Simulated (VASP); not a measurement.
# TaGa₃: crystal structure

TaGa₃ in the tetragonal space group I4/mmm; a = 3.779 Å and c = 8.640 Å. Cell and atoms were relaxed with PBEsol in VASP.

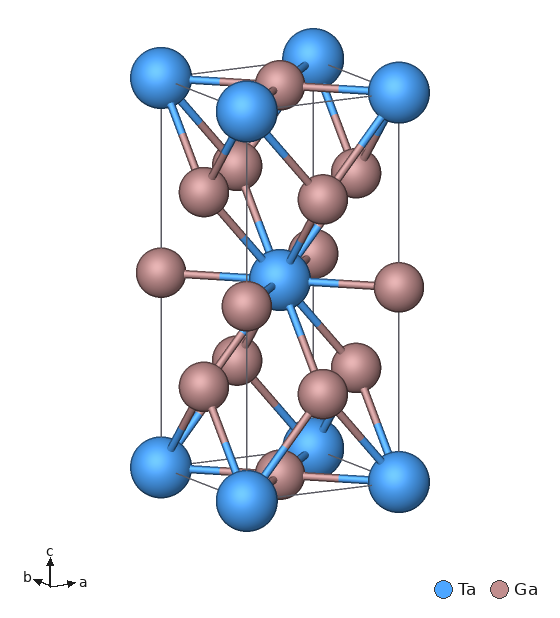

Thin lines mark the conventional cell.

Each Ta has twelve Ga neighbours, four at 2.67 Å and eight at 2.87 Å, at the corners of a distorted cuboctahedron. Of the 6 Ga atoms in the cell, 4 have four Ta neighbours, 2.87 Å away. The other 2 have four Ta neighbours, 2.67 Å away, in a flat square.

With 2 formula units in a cell of 123.4 Å³ the density is 10.50 g/cm³.

Run time: 3.6 min on 4 MPI ranks of Intel Xeon 6975P-C (Granite Rapids), shared host (VASP, cell relaxation, PBEsol, TaGa3, 4 atoms, k-mesh 18×18×18, cutoff 520 eV).
